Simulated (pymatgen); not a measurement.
# CaIn: X-ray and neutron lines compared

CaIn (space group Pm3̄m, No. 221), a = 3.843 Å (computed by DFT). Both patterns were computed from this one structure by kinematic theory, for Cu Kα₁ radiation (1.5406 Å) and neutrons of 1 Å (nuclear scattering alone). The axis d doesn’t depend on the wavelength, so lines of the same planes stand at the same place.

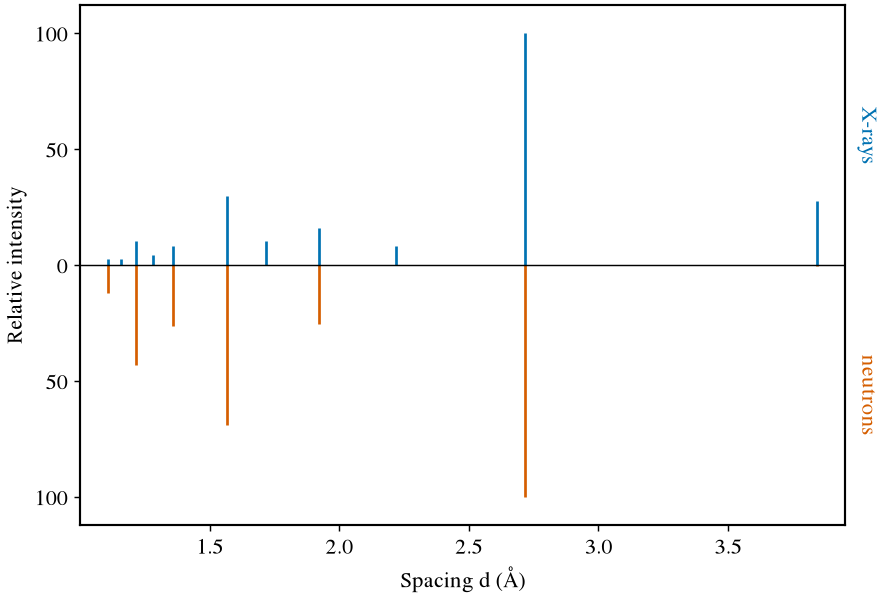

(110), at d = 2.718 Å, is the strongest line with both in the range shown. (211) goes from 30 % with X-rays to 69 % with neutrons. (100) goes from 27 % with X-rays to 0 % with neutrons. X-rays scatter from electrons, so In with 49 of them outweighs Ca with 20, and the atoms' scattering falls off towards small d. Neutrons scatter from nuclei, without such a fall-off, and with scattering lengths that have nothing to do with the number of electrons: 4.1 fm for In and 4.7 fm for Ca. The X-ray pattern was computed with B factors of 1.1 to 1.5 Å², the neutron pattern with the atoms at rest. Both patterns are scaled to their strongest line in the range shown; lines under about 0.5 % are missing. The structure is taken as given: this run doesn't tell whether it is the form that the compound takes at room conditions.

Wall times of the underlying runs (pymatgen, CaIn), all on 1 thread of AMD EPYC 9R45 (Zen 5), shared host:

| run | wall time |
| --- | --- |
| X-ray powder pattern | 1.2 s |
| neutron powder pattern | 1.2 s |
